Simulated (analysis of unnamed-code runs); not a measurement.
# Gap states of O_Br in a monolayer of CdBr₂

O on a Br site (O_Br) in a single layer of CdBr₂, cut from the R3̄m crystal, in a cell of 27 atoms before the defect (PBE). None of the levels drawn is filled.

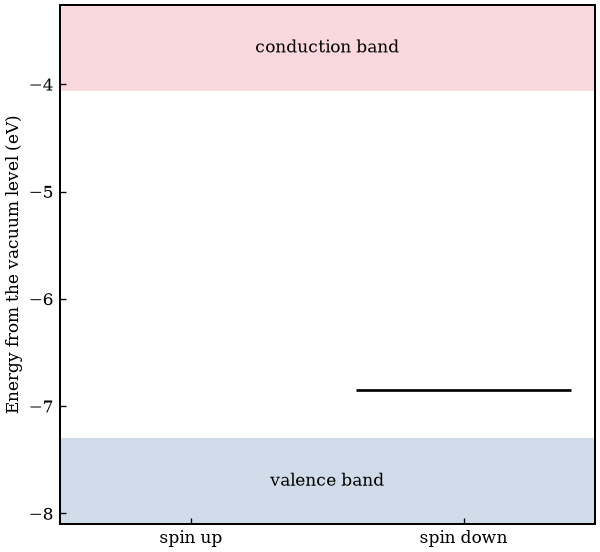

The host's gap runs from 7.30 to 4.06 eV below the vacuum, so it is 3.24 eV wide. PBE makes the gap too small as a rule. More than 0.15 eV from its edges the defect has no filled level, and one empty one, 0.45 eV (spin down) above the valence edge. The neutral defect costs 1.61 eV under Br-rich and 0.29 eV under Cd-rich conditions, with O taken from the pure element. Only a total moment of 1 μB was run, so a state with another moment may lie lower. One more level (one empty) lies closer to the band edges and is left out, since in such a cell it can't be told from the host's. The layer was cut from the bulk crystal; whether it can stand alone isn't tested. These are one-particle levels of the neutral defect at the zone centre; they show where charge could go, not at which Fermi level the charge changes.

Values given without a source come from calculations.

Wall times in the study that this comes from, which may hold more runs than are used here (cutoff 420 eV), all on 4 threads of Arm Neoverse V2, shared host:

| run | level | formula | atoms | charge | k-mesh | wall time |
| --- | --- | --- | --- | --- | --- | --- |
| cell relaxation | PBE | CdBr2 | 3 | 0 | 10×10×1 | 8.7 s |
| SCF | PBE | CdBr2 | 27 | 0 | 1×1×1 | 4.4 s |
| SCF | PBE | CdBr2 | 27 | 0 | 2×2×1 | 8 s |
| relaxation of atoms | PBE | CdBr2 | 27 | 0 | 2×2×1 | 60 s |
| SCF and bands | PBE | CdBr2 | 3 | 0 | 6×6×1 | 2.8 s |
| relaxation of atoms | PBE, spin-polarised | Cd9Br17O | 27 | 0 | 2×2×1 | 7.1 min |
| relaxation of atoms | PBE | Cd9Br17O | 27 | -1 | 2×2×1 | 2.5 min |
| SCF | PBE, spin-polarised | Cd9Br17O | 27 | 0 | 2×2×1 | 4.5 min |
